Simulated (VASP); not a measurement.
# Ni: electron bands by spin

Nickel (Ni), cubic, space group Fm3̄m (No. 225), a = 3.473 Å. Calculated in VASP with the r²SCAN functional (11 × 11 × 11 k-points). The cell of 1 atom carries a moment of 0.64 μB. Zero is the Fermi level, the same for both spins.

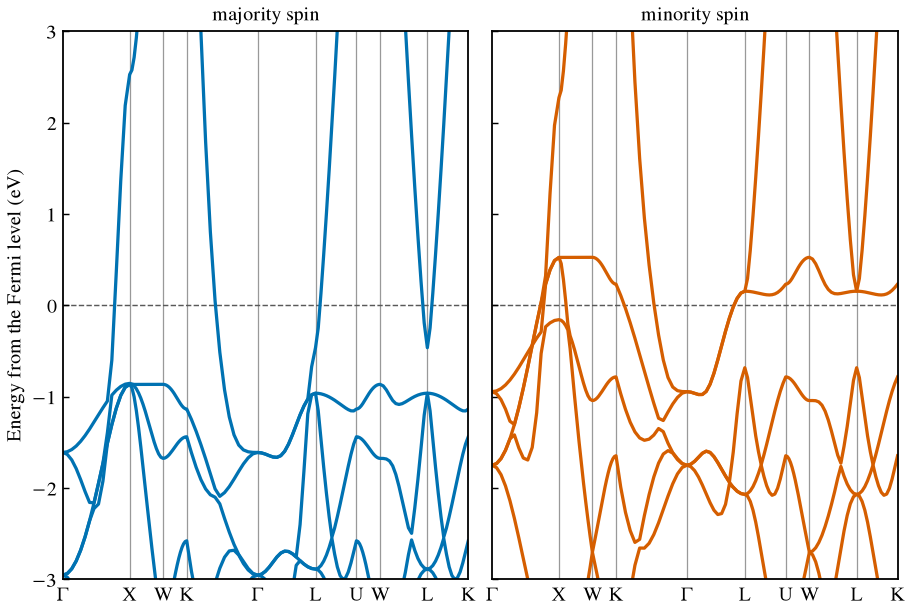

One majority band crosses the Fermi level. Three minority bands cross the Fermi level. The bands are those of this one magnetic state; whether another order of the moments lies lower isn't tested here.

Measured cost: 11 s on 4 MPI ranks of Intel Xeon 6975P-C (Granite Rapids), shared host (VASP, SCF and bands, r2SCAN, spin-polarised, Ni, 1 atom, k-mesh 11×11×11, cutoff 400 eV).
